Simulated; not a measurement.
# TiBr₃: crystal structure

TiBr₃, triclinic, space group P1̄ (No. 2), a = 6.229 Å, b = 6.284 Å, c = 7.362 Å, α = 90.4°, β = 115.0° and γ = 119.7°. The picture shows the structure after relaxing cell and atoms with PBEsol.

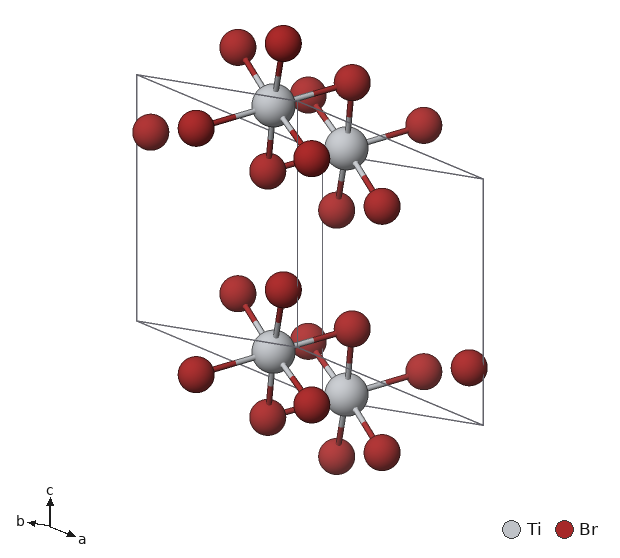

Thin lines mark the conventional cell. Atoms beyond the cell are drawn where they complete the neighbours of those inside.

**How many Br atoms surround each Ti, and how are they arranged?** Six Br, at the corners of an octahedron, 2.51–2.58 Å away.

**And seen from Br: to which atoms is it bound?** To two Ti.

**Which formula do these two numbers give?** Each Ti has 6 bonds to Br and each Br has 2 to Ti, so there are 6/2 = 3 Br for each Ti: TiBr₃.

The structure is taken as given: this run doesn't tell whether it is the form that the compound takes at room conditions.

Cost of the run (cell relaxation, PBEsol, spin-polarised, TiBr3, 8 atoms, k-mesh 7×7×6, cutoff 420 eV): 7.7 min of wall time on 4 threads of Arm Neoverse V2, shared host.
